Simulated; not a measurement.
# Charge state +1 of Mg_Si in Si3N4 (P6_3/m), part 2 of 2

Aim: the structure, spin and electronic states of Mg_Si in Si3N4 (P6_3/m) with charge +1. The model is a cell of 126 host atoms with 1 Si taken out and 1 Mg put in.

Plane-wave PAW DFT, PBEsol; relaxation and single points of a defect supercell at fixed charge in a uniform background.

So far: The structure; Relaxation, PBEsol.

### Step 2. Relaxation, PBEsol (continued)

Level of this step: plane-wave PAW DFT, PBEsol; relaxation of all atoms of a defect supercell at fixed charge in a uniform background; PAW set soft_1.

Step by step:

| step | energy less that of the first step (eV) | largest force component (eV/Å) |
| --- | --- | --- |
| 1 | 0.0000 | 6.3256 |
| 2 | -4.6714 | 3.4483 |
| 3 | -7.5560 | 0.3366 |
| 4 | -7.5835 | 0.4049 |
| 5 | -7.6053 | 0.0934 |
| 6 | -7.6076 | 0.0490 |
| 7 | -7.6084 | 0.0062 |

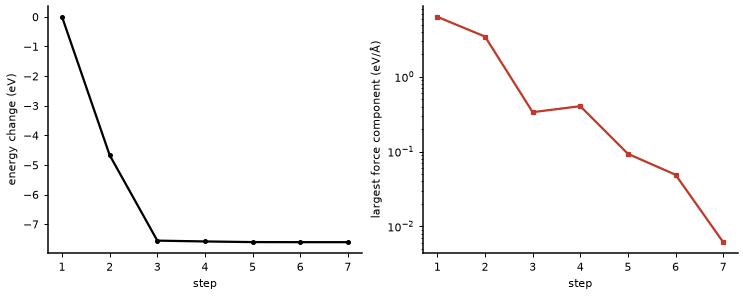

Energy and largest force along the relaxation.

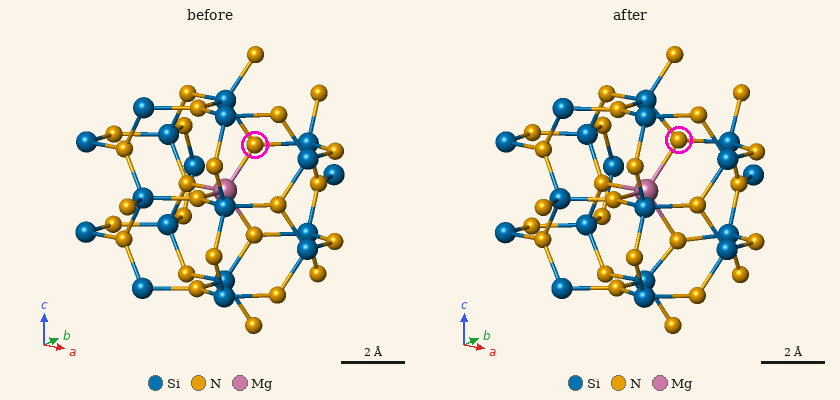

Before and after: the atoms that start within 5 Å of the centre. N113, which moves most, is ringed if it is among them.

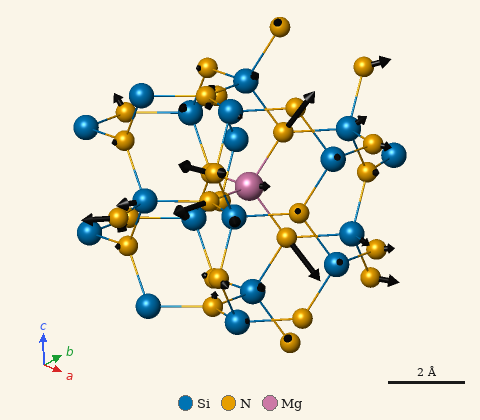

Displacements in the relaxation from the typed sites near the centre, exaggerated, the mean shift taken out; the longest in the cell stands for 0.22 Å.

The atoms that moved most (Å, from the sites as typed, ahead of the random displacement, the mean shift of all atoms taken out):

| atom | dx | dy | dz | length |
| --- | --- | --- | --- | --- |
| N113 | 0.043 | 0.127 | 0.173 | 0.219 |
| N62 | 0.167 | -0.138 | 0.001 | 0.217 |
| N71 | 0.039 | 0.123 | -0.165 | 0.209 |
| N67 | -0.122 | -0.121 | 0.002 | 0.172 |
| N76 | 0.017 | -0.130 | -0.001 | 0.131 |
| Si52 | 0.048 | -0.089 | 0.000 | 0.101 |
| N35 | 0.004 | 0.093 | -0.019 | 0.095 |
| N119 | 0.005 | 0.090 | 0.025 | 0.093 |

The largest force component ends at 0.0062 eV/Å, within the tolerance of 0.02 eV/Å. The energy fell by 7.61 eV, counted from the randomly displaced start.

Neighbours of Mg44 at the end:

| atom | distance (Å) |
| --- | --- |
| N71 | 1.922 |
| N113 | 1.925 |
| N67 | 1.956 |
| N62 | 1.964 |
| Si2 | 2.912 |
| Si86 | 2.914 |
| N83 | 3.036 |
| Si56 | 3.055 |
| Si47 | 3.072 |
| Si89 | 3.076 |

### Step 3. Levels and charges at this geometry

Defect states can disperse in a cell of this size, so the energy is taken again at a 2×2×2 shifted mesh, on the relaxed structure. This run also reports how far each state near the gap is spread, and the spin density at the nuclei.

The sampling is now a 2×2×2 shifted mesh.

qp1_M3.point/input.yaml

```yaml
crystal:
  checkpoint: "../qp1_M3.relax_smeared.run"
  host: checkpoint
total_charge: 1
basis:
  ecutwfc: 420
  xc_grid: 2
hamiltonian:
  xc: pbesol
  pseudopotentials: { kind: paw, paw: { folder: soft_1 }, xc_functional: pbe }
kpoints:
  mp_grid: { grid: [2, 2, 2], shift: [0.5, 0.5, 0.5] }
magnetization:
  spin_polarized: true
  initial_magnetization: 3
  spin_locking: { lock_magnetization: hard }
scf:
  occupations: { method: fermi_dirac, width: 0.01 }
  max_iter: 100
output:
  forces: true
  eigenvalues: true
  charged_corrections:
    epsilon: [4.29, 4.29, 4.37]
    static_epsilon: [8.29, 8.29, 8.25]
    defect_position: [0.352834, 0.473222, 0.583333]
  eigenstates: { localisation: true }
  populations: true
  efg: {}
  band_densities: [{ bands: [v1, v1] }, { bands: [c1, c1] }]
  write_density: true
  write_potential: true
  volumetric_format: npy
checkpoint:
  read: "../qp1_M3.relax_smeared.run"
  write: "../qp1_M3.point.run"
  compress: false
  write_wavefunctions: false
  write_every: 100000
```

The run is started by

```
dft run input.yaml --threads 4 --pin off --max-ram 15073MiB --backend cpu --events-out ev --progress --plain --runs-dir out
```

Numbers of over 12 decimals in the logs are rounded to 6 here.

What it wrote:

```text
[...]
crystal.checkpoint: the structure is that of <dir>, a `relax` run, at its step 7: its result, under pbesol at a charge of 1 e; 126 atoms read, 0 with a starting moment; crystal.structure_sha256 for this input is
[...]
Crystal: 126 atoms, lattice volume = 1318.628 Å³
Basis set: ecut = 420 eV, 25805 PW (Γ), exchange–correlation on 180×180×120 points (8 copies of the dense FFT grid, shifted against one another)
Bands: 418, of which v1, the nominal top of the filled ones, is band 291 counted from 1 (290 counted from 0)
Symmetry: 1 space group operations
[...]
k-points: 4 of 8 (time reversal used)
[...]
Stability of the state it starts from, as read at its close in the collinear treatment: not read negative (Ritz values of 1 − χ₀K, real part plus size of imaginary part, from 1.0 to 1.2, by its mixing steps under no symmetry); [...]
Starting moments: Σ|m| = 3 μB on 126 of 126 sites; this step starts from the density that it was given
[...]
iter 1 solved again at ethr=8.99e-6 eV; its pass at ethr=3.10e-3 eV (dr2=5.23e-2 eV) is discarded
[...]
SCF iter  12: F=-62257.726920 eV  HF=-62257.726920 eV  |F-HF|=2.78e-9  |Δ(HF+E_count)|=   1.01e-8  Δρ=3.63e-7 (↑2.32e-7 ↓3.63e-7)  dr2=7.29e-9  dr2_m=2.32e-10  M=3.000 μB ∫|m|=3.198 μB  ethr=4.69e-12  ⟨swp⟩=7.0  Hψ=15953  notcnv=0
SCF 1 converged in 12 iterations: F = -62257.726920 eV  dr2 = 7.29e-9
[...]
SCF converged after 12 iterations
[...]
Magnetization: 3.0000 μB (292.0000 up, 289.0000 down)
Absolute magnetization: 3.2012 μB (∫|ρ↑−ρ↓|, with the PAW one-centre terms)
[...]
Per-site moments (μB) at R_I (Å): [(-0.000178122, 0.712795), (-0.00022665, 0.685214), (-0.000160763, 0.712703), [... 123 left out ...]
Free energy (F): -62257.726920 eV
[...]
Internal energy: -62257.722489 eV  (E = F + TS)
E sigma→0 (E₀):  -62257.724705 eV
Entropy (-TS):   -0.004431 eV (-0.035 meV/atom)
Fermi energy:    7.881392 (↑ 10.274881, ↓ 7.809711) eV
[...]
--- Forces (eV/Å), atoms counted from 1 ---
  atom   1  Si     0.02506829    -0.04683093     0.00407230
  atom   2  Si    -0.03559146     0.03452613     0.01595770
  [... 41 atoms left out ...]
  atom  44  Mg    -0.05782269    -0.00164829     0.02148684
  [... 4 atoms left out ...]
  atom  49  Si     0.04401180     0.06101991     0.10821871
  [... 6 atoms left out ...]
  atom  56  Si     0.02341838     0.05010353     0.01174175
  [... 5 atoms left out ...]
  atom  62  N      0.00471681    -0.01199035    -0.00239254
  [... 4 atoms left out ...]
  atom  67  N     -0.00655503    -0.01231895    -0.00991807
  [... 3 atoms left out ...]
  atom  71  N      0.00203648     0.00137516    -0.03097989
  [... 11 atoms left out ...]
  atom  83  N      0.02351421    -0.02594577    -0.01131454
  [... 2 atoms left out ...]
  atom  86  Si    -0.03165873     0.07870770    -0.06817216
  [... 26 atoms left out ...]
  atom 113  N      0.00081085    -0.02036050     0.02055654
  [... 13 atoms left out ...]
  max |Σ_I F_I| component: 1.50e-5 eV/Å
--- PAW observables at the nuclei: V_zz in 10²¹ V/m², potentials from the cell's mean, atoms counted from 1 ---
  [... 2 lines on atoms farther from the defect left out ...]
  atom   2  Si V_zz =    -2.461542   η = 0.6095   by run symmetry: allowed
            electrostatic potential = -1360.220091 V   contact ρ = 12820.515837 e/Å³   contact ρ_s (e/Å³): all electrons -0.096472, valence -0.095083
  [... 82 lines on atoms farther from the defect left out ...]
  atom  44  Mg V_zz =    -0.829638   η = 0.7568   by run symmetry: allowed
[...]
atom  49  Si V_zz =    -2.367361   η = 0.5296   by run symmetry: allowed
[...]
atom  56  Si V_zz =    +1.587182   η = 0.8493   by run symmetry: allowed
[...]
atom  62  N  V_zz =    -5.972469   η = 0.8521   by run symmetry: allowed
[...]
atom  67  N  V_zz =    -2.675665   η = 0.6339   by run symmetry: allowed
[...]
atom  71  N  V_zz =    -2.679298   η = 0.8414   by run symmetry: allowed
[...]
atom  83  N  V_zz =    -4.393143   η = 0.0481   by run symmetry: allowed
[...]
atom  86  Si V_zz =    -2.356747   η = 0.6573   by run symmetry: allowed
[...]
atom 113  N  V_zz =    -2.788002   η = 0.7211   by run symmetry: allowed
[...]
F Makov-Payne    = n/a  (the rows are of the electrons' constant alone; dft place-levels tells what screens the charge)
[...]
--- Band table (eV; the first three rows and the last of 8) ---
[...]
[... further k-points left out ...]
--- Löwdin populations: 126 sites ---
  site symbol       q [e]    m [muB]
     0     Si      2.6361    -0.0019
     1     Si      2.6656    -0.0067
  [... 41 atoms left out ...]
    43     Mg      8.3936    -0.0042
  [... 4 atoms left out ...]
    48     Si      2.6526    -0.0073
  [... 6 atoms left out ...]
    55     Si      2.6507    -0.0099
  [... 5 atoms left out ...]
    61      N      5.9041     0.5063
  [... 4 atoms left out ...]
    66      N      6.0181     0.2164
  [... 3 atoms left out ...]
    70      N      6.0594     0.1508
  [... 11 atoms left out ...]
    82      N      5.8890     0.0315
  [... 2 atoms left out ...]
    85     Si      2.6652    -0.0069
  [... 26 atoms left out ...]
   112      N      6.0533     0.1653
  [... 13 atoms left out ...]
  spilling = 0.013876 (of n_electrons = 581.000000)
--- Band densities, each state counted as filled ---
  window                                       electrons  max residual (eV)  cut levels
  bands: [v1, v1]                    1.000000 + 1.000000             3.5e-5           0
  bands: [c1, c1]                    1.000000 + 1.000000             3.7e-5           0
```

Wall time 12 min (4 threads of Arm Neoverse V1, shared host); peak memory 9.9 GiB.

Under PBEsol at a 2×2×2 shifted mesh the largest force component on this structure is 0.11 eV/Å, so it isn't at rest in these settings.

From eigenstates.tsv, first k-point; energies on the run's zero. The participation number counts the atoms that a state is spread over, of 126; bands count from 0.

| spin | band | energy (eV) | occupation | participation | largest share on | share |
| --- | --- | --- | --- | --- | --- | --- |
| down | 283 | 7.515 | 1.00 | 23.0 | N61 | 0.10 |
| down | 284 | 7.570 | 1.00 | 18.7 | N66 | 0.12 |
| down | 285 | 7.614 | 1.00 | 43.8 | N113 | 0.07 |
| down | 286 | 7.646 | 1.00 | 32.2 | N113 | 0.11 |
| down | 287 | 7.706 | 1.00 | 41.4 | N103 | 0.07 |
| down | 288 | 7.787 | 0.91 | 34.0 | N71 | 0.11 |
| down | 289 | 7.839 | 0.05 | 41.6 | N24 | 0.05 |
| down | 290 | 7.997 | 0.00 | 15.2 | N62 | 0.21 |
| down | 291 | 8.036 | 0.00 | 16.2 | N62 | 0.18 |
| down | 292 | 12.634 | 0.00 | 92.1 | Si18 | 0.02 |
| down | 293 | 12.726 | 0.00 | 108.6 | Si14 | 0.02 |
| up | 286 | 7.529 | 1.00 | 57.1 | N107 | 0.04 |
| up | 287 | 7.570 | 1.00 | 44.2 | N66 | 0.06 |
| up | 288 | 7.635 | 1.00 | 27.1 | N23 | 0.11 |
| up | 289 | 7.672 | 1.00 | 34.5 | N22 | 0.07 |
| up | 290 | 7.750 | 1.00 | 51.8 | N66 | 0.05 |
| up | 291 | 7.821 | 1.00 | 40.1 | N67 | 0.08 |
| up | 292 | 12.624 | 0.00 | 91.8 | Si98 | 0.02 |
| up | 293 | 12.715 | 0.00 | 109.1 | Si14 | 0.02 |
| up | 294 | 12.746 | 0.00 | 95.8 | Si100 | 0.02 |
| up | 295 | 12.899 | 0.00 | 85.4 | Si92 | 0.02 |
| up | 296 | 12.931 | 0.00 | 85.6 | Si56 | 0.03 |

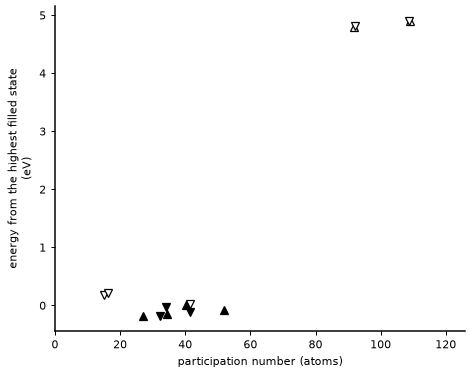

States next to the filling edge at the first k-point: energy against spread. Filled marks are occupied, open marks empty; triangles up and down are the spins.

Löwdin populations of the atoms near the centre, and their excess over far atoms of the same element, which can also hold differences between inequivalent host sites (the log counts sites from 0):

| atom | distance from the centre (Å) | electrons | excess |
| --- | --- | --- | --- |
| Mg44 | 0.05 | 8.394 | - |
| N67 | 1.91 | 6.018 | 0.124 |
| N71 | 1.94 | 6.059 | 0.166 |
| N62 | 1.95 | 5.904 | 0.010 |
| N113 | 1.96 | 6.053 | 0.159 |
| Si2 | 2.90 | 2.666 | 0.029 |
| Si86 | 2.92 | 2.665 | 0.028 |
| Si56 | 3.07 | 2.651 | 0.014 |

The largest moments in the atoms' spheres: N62 0.32, N67 0.13, N104 0.11, N20 0.11, N113 0.10, N71 0.09 μB.

Isotropic hyperfine couplings from the contact spin densities (Fermi contact term with core polarisation, no dipolar part), the largest:

| atom | isotope | distance from the centre (Å) | contact spin density (e/Å³) | A (MHz) |
| --- | --- | --- | --- | --- |
| Si56 | 29Si | 3.07 | -0.166 | 7.3 |
| Si52 | 29Si | 3.10 | -0.154 | 6.8 |
| Si86 | 29Si | 2.92 | -0.100 | 4.4 |
| Si2 | 29Si | 2.90 | -0.0965 | 4.2 |
| Si91 | 29Si | 3.10 | -0.0903 | 4.0 |
| Si49 | 29Si | 3.10 | -0.0890 | 3.9 |
| Si89 | 29Si | 3.12 | -0.0752 | 3.3 |
| Si47 | 29Si | 3.11 | -0.0731 | 3.2 |
| N62 | 14N | 1.95 | 0.193 | 3.1 |
| Si98 | 29Si | 4.18 | -0.0594 | 2.6 |

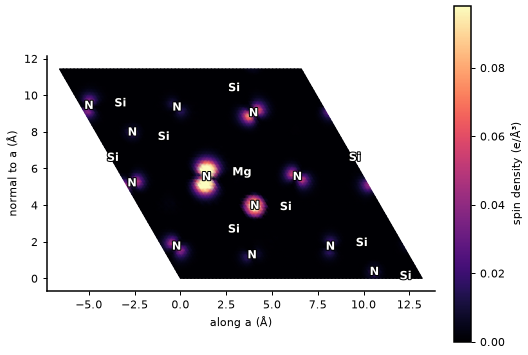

Spin density in the ab plane at fractional z = 0.583, through the centre, with atoms of Si and Mg and N within 0.45 Å of it.

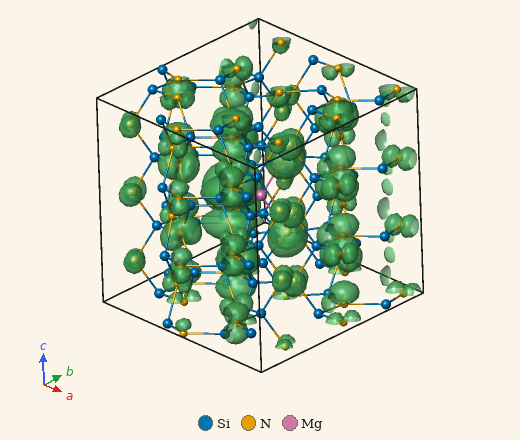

Surface of spin density = 0.0079 e/Å³, which holds about 70 % of the integral of its size.

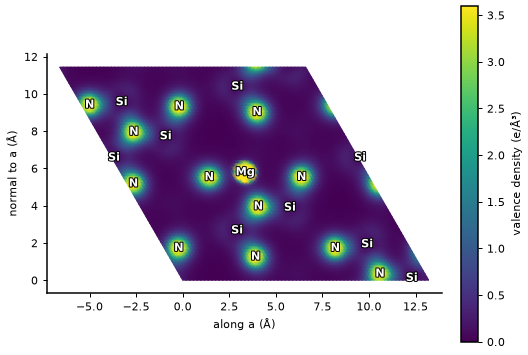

Valence density in the ab plane at fractional z = 0.583, through the centre, with atoms of Si and Mg and N within 0.45 Å of it. It is the smooth field of the valence electrons, not physical close to the nuclei.

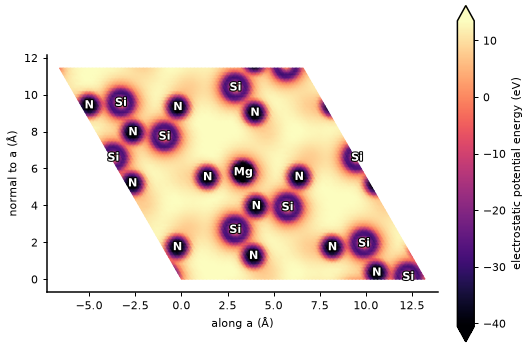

Electrostatic potential energy in the ab plane at fractional z = 0.583, through the centre, with atoms of Si and Mg and N within 0.45 Å of it. With pseudopotentials it is smooth inside the atoms' cores, unlike the true potential.

From the caveats of place-levels on the PBEsol run of this state at a 2×2×2 shifted mesh, each cut to its opening words:

- charge +1 (3 μB): it parts from the run at its places by a charge that spreads by about 3.6 Å along one vector (2 Å or more is wide), by its potential at epsilon [4.29, 4.29, [...]
- charge +1 (3 μB): its alignment with the host at atomic sites is doubtful: the mean over the far sites moves by +0.0766 eV from their farther parts to their nearer, more than [...]
- charge +1 (3 μB): its moments are held at its close (magnetization.spin_locking), by a field of 0.060 eV a Bohr magneton, and its energy and levels are of the state that this [...]

### Step 4. Summary of results

```
charge                                                                 : +1
total moment                                                           : 3.00 μB, locked in the input
energy over the lowest state of this charge, uncorrected               : 0.09 eV
energy gained in the first finished relaxation of this state as set up : 7.61 eV, from the randomly displaced start
largest displacement from the ideal sites                              : 0.22 Å
neighbours of Mg44                                                     : N 1.92, N 1.93, N 1.96, N 1.96, Si 2.91, Si 2.91 Å
move of Mg44 off its site                                              : 0.05 Å
states at the filling edge                                             : filled in part
largest moment in an atom's sphere                                     : 0.32 μB on N62
```

In words: At charge +1 the cell relaxes by 7.61 eV from its start (a figure that depends in part on that start) in its first finished relaxation; after the last one (PBEsol) atoms stand up to 0.22 Å from the ideal sites. place-levels (PBEsol) holds charge +1 at 1 μB (lowest) and 3 μB (0.10 eV over the lowest), and puts (+1/0) at -0.01 eV (with band filling) above the valence top, with a gap of 4.19 eV. Another run of this charge, with another spin or start, lies 0.09 eV lower under PBEsol at a 2×2×2 shifted mesh, a margin that sampling or further relaxation can turn. The energy fell by 7.608 eV from the randomly displaced start; against the sites as typed, N113 ends farthest off, by 0.22 Å, once the mean shift is taken out. Under PBEsol at a 2×2×2 shifted mesh, some levels at the filling edge are filled in part, under a smearing of 0.01 eV. Under PBEsol the spin or a carrier reads as spread out; as far as it is, those hyperfine couplings shrink as the cell grows and aren't those of a centre alone. Fixed occupations did not converge here, and a width of 0.01 eV did. Keep in mind: the images are only 8.7 Å apart; PBEsol makes the gap too small and tends to spread out bound carriers; force components of up to 0.11 eV/Å remain in a run at the final settings.

[Logs are printed without paths, hosts, clocks, repeated set-up lines and the standing remarks that a program may print on its own settings, such as how far it seeks lower states.]

[Hosts, paths, dates, database ids (printed as entryN), source tags and the programs' standing remarks are cut or masked in the printed files.]

[A defect's name tells the site on which it was built; relaxed atoms can leave that site.]

[For some hosts the program warned that the k-mesh of the response run may be too coarse for force constants and the static dielectric constant; such warnings are not shown here.]
